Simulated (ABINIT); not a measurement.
# LiTaO3 (R3c): bands and cutoff in G0W0 with ABINIT, part 2 of 2

Aim: raise bands and screening cutoff together for LiTaO3 (R3c) and follow gap and time.

ABINIT 10.8.3; PBE and many-body steps on it, plane waves. Known limits of the many-body steps: not at the basis limit; no spin-orbit coupling; coarse k mesh.

So far. Step 3 (Screening, 2×2×2 mesh, 130 bands, screening to 68.6 eV): Local fields lower ε∞ by 7 %. On a Γ-centred mesh this coarse the value itself is usually too large, while a short band sum pulls it down. Step 4 (130 bands, 68.6 eV): The gap on the mesh goes from 3.95 eV to 5.69 eV, a correction of +1.74 eV.

**6. 180 bands, 90.6 eV**

This step: G0W0 on PBE, plane waves, norm-conserving pseudopotentials.

run.abi reads:

```
acell 3*1.0 Angstrom
rprim 
  2.576999999999 1.487831643701 4.594333333300
  -2.576999999999 1.487831643701 4.594333333300
  -0.000000000000 -2.975663287402 4.594333333300
ntypat 3
znucl 3 73 8
natom 10
typat 1 1 2 2 3 3 3 3 3 3
xred 
  0.280800000000 0.280800000000 0.280800000000
  0.780800000000 0.780800000000 0.780800000000
  0.000900000000 0.000900000000 0.000900000000
  0.500900000000 0.500900000000 0.500900000000
  0.119270000000 0.363700000000 0.726430000000
  0.726430000000 0.119270000000 0.363700000000
  0.363700000000 0.726430000000 0.119270000000
  0.226430000000 0.863700000000 0.619270000000
  0.863700000000 0.619270000000 0.226430000000
  0.619270000000 0.226430000000 0.863700000000
pp_dirpath "pseudos"
pseudos "Li.upf, Ta.upf, O.upf"
ecut 36
ngkpt 2 2 2
nshiftk 1
shiftk 0 0 0
kptopt 1
chksymbreak 0
istwfk *1
occopt 1
irdwfk 1
optdriver 4
nband 180
gwcalctyp 0
ecutsigx 36
symsigma 1
nkptgw 4
kptgw 
  0.0000000000 0.0000000000 0.0000000000
  0.5000000000 0.0000000000 0.0000000000
  0.5000000000 0.5000000000 0.0000000000
  0.5000000000 0.5000000000 0.5000000000
bdgw 
  33 36
  33 36
  33 36
  31 36
ecuteps 3.33
irdscr 1
ppmodel 1
indata_prefix "in"
outdata_prefix "out"
tmpdata_prefix "tmp"
```

On the command line:

```bash
$ OMP_NUM_THREADS=1 mpirun -n 8 abinit run.abi > log
```

Numbers of over 12 decimals in the logs are rounded to 6 here.

Output:

```text
.Version 10.8.3 of ABINIT. v10.8.2 released Aug 2026.

 Symmetries : space group R3 c (#161); Bravais hR (rhombohedral)
[... echo of the input left out ...]
== DATASET  1 ==================================================================
-   mpi_nproc: 8, omp_nthreads: 1 (-1 if OMP is not activated)

--- !DatasetInfo
iteration_state: {dtset: 1, }
dimensions: {natom: 10, nkpt: 4, mband: 180, nsppol: 1, nspinor: 1, nspden: 1, mpw: 7372, }
cutoff_energies: {ecut:  36.0, pawecutdg:  -1.0, }
electrons: {nelect:   6.80000000E+01, charge:   0.00000000E+00, occopt:   1.00000000E+00, tsmear:   1.00000000E-02, }

 SIGMA: Calculation of the GW corrections

 Based on a program developped by R.W. Godby, V. Olevano, G. Onida, and L. Reining.
 Incorporated in ABINIT by V. Olevano, G.-M. Rignanese, and M. Torrent.
.Using double precision arithmetic ; gwpc =  8

[... cell and pseudopotentials left out ...]
--------------------------------------------------------------------------------

 ==== K-mesh for the wavefunctions ====
 Number of points in the irreducible wedge :     4
[... list of points left out ...]
 Together with  6 symmetry operations and time-reversal symmetry
 yields     8 points in the full Brillouin Zone.

 ==== Q-mesh for screening function ====
 Number of points in the irreducible wedge :     4
[... list of points left out ...]
 Together with  6 symmetry operations and time-reversal symmetry
 yields     8 points in the full Brillouin Zone.

 vcoul_init : cutoff-mode = AUXILIARY_FUNCTION
 q-points for optical limit:   1
     1)      0.000010    0.000020    0.000030
 setmesh: FFT mesh size selected  =    60x   60x   60
          total number of points  =       216000

 Number of electrons calculated from density =   68.0000; Expected =   68.0000
[...]
33   4.290 -19.940 -24.508   4.636   0.790  -0.266 -19.886   0.054   4.343
       34   4.290 -19.940 -24.508   4.636   0.790  -0.266 -19.886   0.054   4.343
       35   8.239 -15.743  -9.741  -4.006   0.838  -0.194 -14.072   1.672   9.911
[...]
--- !SelfEnergy_ee
iteration_state: {dtset: 1, }
kpoint     : [   0.500,    0.000,    0.000, ]
spin       : 1
KS_gap     :    4.948
QP_gap     :    6.699
Delta_QP_KS:    1.751
data: !SigmaeeData |
     Band     E0 <VxcDFT>   SigX SigC(E0)      Z dSigC/dE  Sig(E)    E-E0       E
[...]
--- !SelfEnergy_ee
iteration_state: {dtset: 1, }
kpoint     : [   0.500,    0.500,    0.000, ]
spin       : 1
KS_gap     :    4.242
QP_gap     :    5.920
Delta_QP_KS:    1.679
data: !SigmaeeData |
     Band     E0 <VxcDFT>   SigX SigC(E0)      Z dSigC/dE  Sig(E)    E-E0       E
[...]
--- !SelfEnergy_ee
iteration_state: {dtset: 1, }
kpoint     : [   0.500,    0.500,    0.500, ]
spin       : 1
KS_gap     :    5.580
QP_gap     :    7.351
Delta_QP_KS:    1.772
data: !SigmaeeData |
     Band     E0 <VxcDFT>   SigX SigC(E0)      Z dSigC/dE  Sig(E)    E-E0       E
[...]
35   9.595 -16.352 -10.148  -4.087   0.832  -0.202 -14.591   1.761  11.356
       36   9.595 -16.352 -10.148  -4.087   0.832  -0.202 -14.591   1.761  11.356

 New Fermi energy :        2.374454E-01 Ha ,    6.461219E+00 eV

 === QP Band Gaps ===
  >>>> For spin  1
   Minimum direct gap =   5.5678 [eV], located at k-point      :   0.0000  0.0000  0.0000
   Fundamental gap    =   5.5678 [eV], Top of valence bands at :   0.0000  0.0000  0.0000
                                       Bottom of conduction at :   0.0000  0.0000  0.0000

== END DATASET(S) ==============================================================
================================================================================

 -outvars: echo values of variables after computation  --------
           etotal      0.0000000000E+00
            nband         180
             nkpt           4
          spgroup         161
 [... the other variables as echoed above ...]

 Calculation completed.
```

Run time: 7.8 s. Hardware: 8 MPI ranks of Arm Neoverse V2, shared host; peak memory 1.8 GiB.

This step gave:

```yaml
g0w0_gap_on_the_mesh: 5.568 eV
starting_gap_on_the_mesh: 3.950 eV
k_of_the_valence_top: 0, 0, 0
k_of_the_conduction_bottom: 0, 0, 0
z_at_the_valence_top: 0.79
z_at_the_conduction_bottom: 0.838
least_direct_g0w0_gap_on_the_computed_points: 5.568 eV
```

Against G0W0 in ABINIT (2×2×2 mesh, 130 bands, screening to 68.6 eV, Godby-Needs plasmon pole), the gap moves by −0.126 eV.

**7. Screening, 2×2×2 mesh, 259 bands, screening to 120.8 eV**

This step: RPA screening on PBE, plane waves, norm-conserving pseudopotentials.

Edit run.abi of step 6 so:

```diff
@@ -31,21 +31,8 @@
 irdwfk 1
-optdriver 4
-nband 180
-gwcalctyp 0
-ecutsigx 36
-symsigma 1
-nkptgw 4
-kptgw 
-  0.0000000000 0.0000000000 0.0000000000
-  0.5000000000 0.0000000000 0.0000000000
-  0.5000000000 0.5000000000 0.0000000000
-  0.5000000000 0.5000000000 0.5000000000
-bdgw 
-  33 36
-  33 36
-  33 36
-  31 36
-ecuteps 3.33
-irdscr 1
-ppmodel 1
+optdriver 3
+nband 259
+ecuteps 4.44
+inclvkb 2
+awtr 1
+symchi 1
 indata_prefix "in"
```

Output:

```text
.Version 10.8.3 of ABINIT. v10.8.2 released Aug 2026.

 Symmetries : space group R3 c (#161); Bravais hR (rhombohedral)
[... echo of the input left out ...]
== DATASET  1 ==================================================================
-   mpi_nproc: 8, omp_nthreads: 1 (-1 if OMP is not activated)

--- !DatasetInfo
iteration_state: {dtset: 1, }
dimensions: {natom: 10, nkpt: 4, mband: 259, nsppol: 1, nspinor: 1, nspden: 1, mpw: 7372, }
cutoff_energies: {ecut:  36.0, pawecutdg:  -1.0, }
[...]
--------------------------------------------------------------------------------
[... chi0 elements left out ...]
 For q-point:  0.000010 0.000020 0.000030
  dielectric constant =   5.0511
  dielectric constant without local fields =   5.4857

  Average fulfillment of the sum rule on Im[epsilon] for q-point    1 :     76.87  [%]
[... wings left out ...]
  q-point number  2        q = ( 0.500000, 0.000000, 0.000000) [r.l.u.]
--------------------------------------------------------------------------------
[... chi0 elements left out ...]
  Average fulfillment of the sum rule on Im[epsilon] for q-point    2 :     81.01  [%]

 [... 2 further q-points ...]
```

The job ended after 49 s (8 MPI ranks; peak memory 3.8 GiB; 6.6 min of CPU time).

Numbers from this step:

```
ε∞ with local fields, on this mesh, along the program's q direction : 5.051
the same without local fields                                       : 5.486
plasma frequency                                                    : 29.78 eV
plane waves in the screening matrix                                 : 321
```

**8. 259 bands, 120.8 eV**

This step: G0W0 on PBE, plane waves, norm-conserving pseudopotentials.

Edit run.abi of step 7 so:

```diff
@@ -31,8 +31,21 @@
 irdwfk 1
-optdriver 3
+optdriver 4
 nband 259
+gwcalctyp 0
+ecutsigx 36
+symsigma 1
+nkptgw 4
+kptgw 
+  0.0000000000 0.0000000000 0.0000000000
+  0.5000000000 0.0000000000 0.0000000000
+  0.5000000000 0.5000000000 0.0000000000
+  0.5000000000 0.5000000000 0.5000000000
+bdgw 
+  33 36
+  33 36
+  33 36
+  31 36
 ecuteps 4.44
-inclvkb 2
-awtr 1
-symchi 1
+irdscr 1
+ppmodel 1
 indata_prefix "in"
```

Output:

```text
.Version 10.8.3 of ABINIT. v10.8.2 released Aug 2026.

 Symmetries : space group R3 c (#161); Bravais hR (rhombohedral)
[... echo of the input left out ...]
== DATASET  1 ==================================================================
-   mpi_nproc: 8, omp_nthreads: 1 (-1 if OMP is not activated)

--- !DatasetInfo
iteration_state: {dtset: 1, }
dimensions: {natom: 10, nkpt: 4, mband: 259, nsppol: 1, nspinor: 1, nspden: 1, mpw: 7372, }
cutoff_energies: {ecut:  36.0, pawecutdg:  -1.0, }
[...]
Minimum direct gap =   5.5049 [eV], located at k-point      :   0.0000  0.0000  0.0000
   Fundamental gap    =   5.5049 [eV], Top of valence bands at :   0.0000  0.0000  0.0000
                                       Bottom of conduction at :   0.0000  0.0000  0.0000

== END DATASET(S) ==============================================================
================================================================================

 -outvars: echo values of variables after computation  --------
           etotal      0.0000000000E+00
            nband         259
             nkpt           4
          spgroup         161
 [... the other variables as echoed above ...]

 Calculation completed.
```

Wall time 16 s (8 MPI ranks); peak memory 2.2 GiB.

Numbers from this step:

```
G0W0 gap on the mesh                         : 5.505 eV
starting gap on the mesh                     : 3.950 eV
k of the valence top                         : 0, 0, 0
k of the conduction bottom                   : 0, 0, 0
least direct G0W0 gap on the computed points : 5.505 eV
```

Against G0W0 in ABINIT (2×2×2 mesh, 180 bands, screening to 90.6 eV, Godby-Needs plasmon pole), the gap moves by −0.063 eV.

**9. Screening, 2×2×2 mesh, 368 bands, screening to 157 eV**

This step: RPA screening on PBE, plane waves, norm-conserving pseudopotentials.

Edit run.abi of step 8 so:

```diff
@@ -31,21 +31,8 @@
 irdwfk 1
-optdriver 4
-nband 259
-gwcalctyp 0
-ecutsigx 36
-symsigma 1
-nkptgw 4
-kptgw 
-  0.0000000000 0.0000000000 0.0000000000
-  0.5000000000 0.0000000000 0.0000000000
-  0.5000000000 0.5000000000 0.0000000000
-  0.5000000000 0.5000000000 0.5000000000
-bdgw 
-  33 36
-  33 36
-  33 36
-  31 36
-ecuteps 4.44
-irdscr 1
-ppmodel 1
+optdriver 3
+nband 368
+ecuteps 5.77
+inclvkb 2
+awtr 1
+symchi 1
 indata_prefix "in"
```

Output:

```text
.Version 10.8.3 of ABINIT. v10.8.2 released Aug 2026.

 Symmetries : space group R3 c (#161); Bravais hR (rhombohedral)
[... echo of the input left out ...]
== DATASET  1 ==================================================================
-   mpi_nproc: 8, omp_nthreads: 1 (-1 if OMP is not activated)

--- !DatasetInfo
iteration_state: {dtset: 1, }
dimensions: {natom: 10, nkpt: 4, mband: 368, nsppol: 1, nspinor: 1, nspden: 1, mpw: 7372, }
cutoff_energies: {ecut:  36.0, pawecutdg:  -1.0, }
[...]
--------------------------------------------------------------------------------
[... chi0 elements left out ...]
 For q-point:  0.000010 0.000020 0.000030
  dielectric constant =   5.0414
  dielectric constant without local fields =   5.4885

  Average fulfillment of the sum rule on Im[epsilon] for q-point    1 :     84.01  [%]
[... wings left out ...]
  q-point number  2        q = ( 0.500000, 0.000000, 0.000000) [r.l.u.]
--------------------------------------------------------------------------------
[... chi0 elements left out ...]
  Average fulfillment of the sum rule on Im[epsilon] for q-point    2 :     87.16  [%]

 [... 2 further q-points ...]
```

It took 78 s on 8 MPI ranks; peak memory 4.3 GiB; 10 min of CPU time.

Numbers from this step:

```yaml
eps_infinity_with_local_fields_on_this_mesh_along_the_program_s_q_direction: 5.041
the_same_without_local_fields: 5.489
plasma_frequency: 29.78 eV
plane_waves_in_the_screening_matrix: 477
```

**10. 368 bands, 157 eV**

This step: G0W0 on PBE, plane waves, norm-conserving pseudopotentials.

Edit run.abi of step 9 so:

```diff
@@ -31,8 +31,21 @@
 irdwfk 1
-optdriver 3
+optdriver 4
 nband 368
+gwcalctyp 0
+ecutsigx 36
+symsigma 1
+nkptgw 4
+kptgw 
+  0.0000000000 0.0000000000 0.0000000000
+  0.5000000000 0.0000000000 0.0000000000
+  0.5000000000 0.5000000000 0.0000000000
+  0.5000000000 0.5000000000 0.5000000000
+bdgw 
+  33 36
+  33 36
+  33 36
+  31 36
 ecuteps 5.77
-inclvkb 2
-awtr 1
-symchi 1
+irdscr 1
+ppmodel 1
 indata_prefix "in"
```

Output:

```text
.Version 10.8.3 of ABINIT. v10.8.2 released Aug 2026.

 Symmetries : space group R3 c (#161); Bravais hR (rhombohedral)
[... echo of the input left out ...]
== DATASET  1 ==================================================================
-   mpi_nproc: 8, omp_nthreads: 1 (-1 if OMP is not activated)

--- !DatasetInfo
iteration_state: {dtset: 1, }
dimensions: {natom: 10, nkpt: 4, mband: 368, nsppol: 1, nspinor: 1, nspden: 1, mpw: 7372, }
cutoff_energies: {ecut:  36.0, pawecutdg:  -1.0, }
[...]
Minimum direct gap =   5.4739 [eV], located at k-point      :   0.0000  0.0000  0.0000
   Fundamental gap    =   5.4739 [eV], Top of valence bands at :   0.0000  0.0000  0.0000
                                       Bottom of conduction at :   0.0000  0.0000  0.0000

== END DATASET(S) ==============================================================
================================================================================

 -outvars: echo values of variables after computation  --------
           etotal      0.0000000000E+00
            nband         368
             nkpt           4
          spgroup         161
 [... the other variables as echoed above ...]

 Calculation completed.
```

Elapsed: 41 s, on 8 MPI ranks; peak memory 2.9 GiB; 5.4 min of CPU time.

Numbers from this step:

| Item | Value |
| --- | --- |
| G0W0 gap on the mesh | 5.474 eV |
| starting gap on the mesh | 3.950 eV |
| k of the valence top | 0, 0, 0 |
| k of the conduction bottom | 0, 0, 0 |
| least direct G0W0 gap on the computed points | 5.474 eV |

Against G0W0 in ABINIT (2×2×2 mesh, 259 bands, screening to 120.8 eV, Godby-Needs plasmon pole), the gap moves by −0.031 eV.

**11. Screening, 2×2×2 mesh, 519 bands, screening to 201.4 eV**

This step: RPA screening on PBE, plane waves, norm-conserving pseudopotentials.

Edit run.abi of step 10 so:

```diff
@@ -31,21 +31,8 @@
 irdwfk 1
-optdriver 4
-nband 368
-gwcalctyp 0
-ecutsigx 36
-symsigma 1
-nkptgw 4
-kptgw 
-  0.0000000000 0.0000000000 0.0000000000
-  0.5000000000 0.0000000000 0.0000000000
-  0.5000000000 0.5000000000 0.0000000000
-  0.5000000000 0.5000000000 0.5000000000
-bdgw 
-  33 36
-  33 36
-  33 36
-  31 36
-ecuteps 5.77
-irdscr 1
-ppmodel 1
+optdriver 3
+nband 519
+ecuteps 7.4
+inclvkb 2
+awtr 1
+symchi 1
 indata_prefix "in"
```

Output:

```text
.Version 10.8.3 of ABINIT. v10.8.2 released Aug 2026.

 Symmetries : space group R3 c (#161); Bravais hR (rhombohedral)
[... echo of the input left out ...]
== DATASET  1 ==================================================================
-   mpi_nproc: 8, omp_nthreads: 1 (-1 if OMP is not activated)

--- !DatasetInfo
iteration_state: {dtset: 1, }
dimensions: {natom: 10, nkpt: 4, mband: 519, nsppol: 1, nspinor: 1, nspden: 1, mpw: 7372, }
cutoff_energies: {ecut:  36.0, pawecutdg:  -1.0, }
[...]
--------------------------------------------------------------------------------
[... chi0 elements left out ...]
 For q-point:  0.000010 0.000020 0.000030
  dielectric constant =   5.0327
  dielectric constant without local fields =   5.4897

  Average fulfillment of the sum rule on Im[epsilon] for q-point    1 :     89.53  [%]
[... wings left out ...]
  q-point number  2        q = ( 0.500000, 0.000000, 0.000000) [r.l.u.]
--------------------------------------------------------------------------------
[... chi0 elements left out ...]
  Average fulfillment of the sum rule on Im[epsilon] for q-point    2 :     91.86  [%]

 [... 2 further q-points ...]
```

The job ended after 2.8 min (8 MPI ranks; peak memory 7.1 GiB).

Numbers from this step:

```
ε∞ with local fields, on this mesh, along the program's q direction : 5.033
the same without local fields                                       : 5.490
plasma frequency                                                    : 29.78 eV
plane waves in the screening matrix                                 : 683
```

**12. 519 bands, 201.4 eV**

This step: G0W0 on PBE, plane waves, norm-conserving pseudopotentials.

Edit run.abi of step 11 so:

```diff
@@ -31,8 +31,21 @@
 irdwfk 1
-optdriver 3
+optdriver 4
 nband 519
+gwcalctyp 0
+ecutsigx 36
+symsigma 1
+nkptgw 4
+kptgw 
+  0.0000000000 0.0000000000 0.0000000000
+  0.5000000000 0.0000000000 0.0000000000
+  0.5000000000 0.5000000000 0.0000000000
+  0.5000000000 0.5000000000 0.5000000000
+bdgw 
+  33 36
+  33 36
+  33 36
+  31 36
 ecuteps 7.4
-inclvkb 2
-awtr 1
-symchi 1
+irdscr 1
+ppmodel 1
 indata_prefix "in"
```

Output:

```text
.Version 10.8.3 of ABINIT. v10.8.2 released Aug 2026.

 Symmetries : space group R3 c (#161); Bravais hR (rhombohedral)
[... echo of the input left out ...]
== DATASET  1 ==================================================================
-   mpi_nproc: 8, omp_nthreads: 1 (-1 if OMP is not activated)

--- !DatasetInfo
iteration_state: {dtset: 1, }
dimensions: {natom: 10, nkpt: 4, mband: 519, nsppol: 1, nspinor: 1, nspden: 1, mpw: 7372, }
cutoff_energies: {ecut:  36.0, pawecutdg:  -1.0, }
[...]
Minimum direct gap =   5.4706 [eV], located at k-point      :   0.0000  0.0000  0.0000
   Fundamental gap    =   5.4706 [eV], Top of valence bands at :   0.0000  0.0000  0.0000
                                       Bottom of conduction at :   0.0000  0.0000  0.0000

== END DATASET(S) ==============================================================
================================================================================

 -outvars: echo values of variables after computation  --------
           etotal      0.0000000000E+00
            nband         519
             nkpt           4
          spgroup         161
 [... the other variables as echoed above ...]

 Calculation completed.
```

The job ended after 1.8 min (8 MPI ranks; peak memory 5.7 GiB; 14 min of CPU time).

Numbers from this step:

```
G0W0 gap on the mesh                         : 5.471 eV
starting gap on the mesh                     : 3.950 eV
k of the valence top                         : 0, 0, 0
k of the conduction bottom                   : 0, 0, 0
least direct G0W0 gap on the computed points : 5.471 eV
```

Against G0W0 in ABINIT (2×2×2 mesh, 368 bands, screening to 157 eV, Godby-Needs plasmon pole), the gap moves by −0.003 eV.

**13. The runs together**

Times are wall times on 8 MPI ranks of Arm Neoverse V2, shared host, good to a factor of about two. A run's time includes the screening step that it read.

```
                run   mesh  bands  screening cutoff (eV)  DFT gap (eV)  gap on the mesh (eV)  direct (eV)  ε∞ used     time
 130 bands, 68.6 eV  2×2×2    130                   68.6         3.950                 5.694        5.694     5.10     26 s
 180 bands, 90.6 eV  2×2×2    180                   90.6         3.950                 5.568        5.568     5.09     40 s
259 bands, 120.8 eV  2×2×2    259                  120.8         3.950                 5.505        5.505     5.05     66 s
  368 bands, 157 eV  2×2×2    368                    157         3.950                 5.474        5.474     5.04    2 min
519 bands, 201.4 eV  2×2×2    519                  201.4         3.950                 5.471        5.471     5.03  4.6 min
```

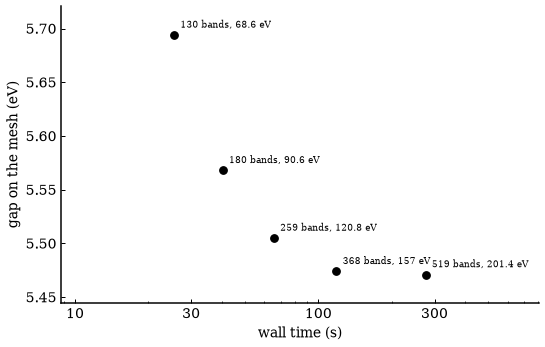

Result against wall time.

**14. Outcome**

| Property | Result |
| --- | --- |
| 130 bands, 68.6 eV | 5.694 eV |
| 180 bands, 90.6 eV | 5.568 eV |
| 259 bands, 120.8 eV | 5.505 eV |
| 368 bands, 157 eV | 5.474 eV |
| 519 bands, 201.4 eV | 5.471 eV |
| known limits | not at the basis limit; no spin-orbit coupling; coarse k mesh |

From the first rung to the last the gap moves by −0.22 eV for 11 times the time. The 2×2×2 mesh is coarse for this cell, which bears on the long-range parts of exchange and screening. The many-body steps are scalar-relativistic: spin-orbit coupling is not in them.

[Paths, hosts, dates, memory and timing lines, banners, echoed tables and standing remarks are left out of the program output.]

[Logs are printed without paths, hosts, clocks, repeated set-up lines and the standing remarks that a program may print on its own settings, such as how far it seeks lower states.]

[Runs of the session that timed out or met a known fault of the program may be left out.]

[Hosts, paths, dates, database ids (printed as entryN), source tags and the programs' standing remarks are cut or masked in the printed files.]

[G0W0 gaps are taken among the corrected bands and points alone; a level outside them can change the order at an edge.]

[Where the unnamed code stands beside ABINIT at settings called matched, ABINIT's density can come from a denser mesh and the files from another edition; pairs whose starting gaps differed by over 0.03 eV were left out, so agreement reads better than it is.]
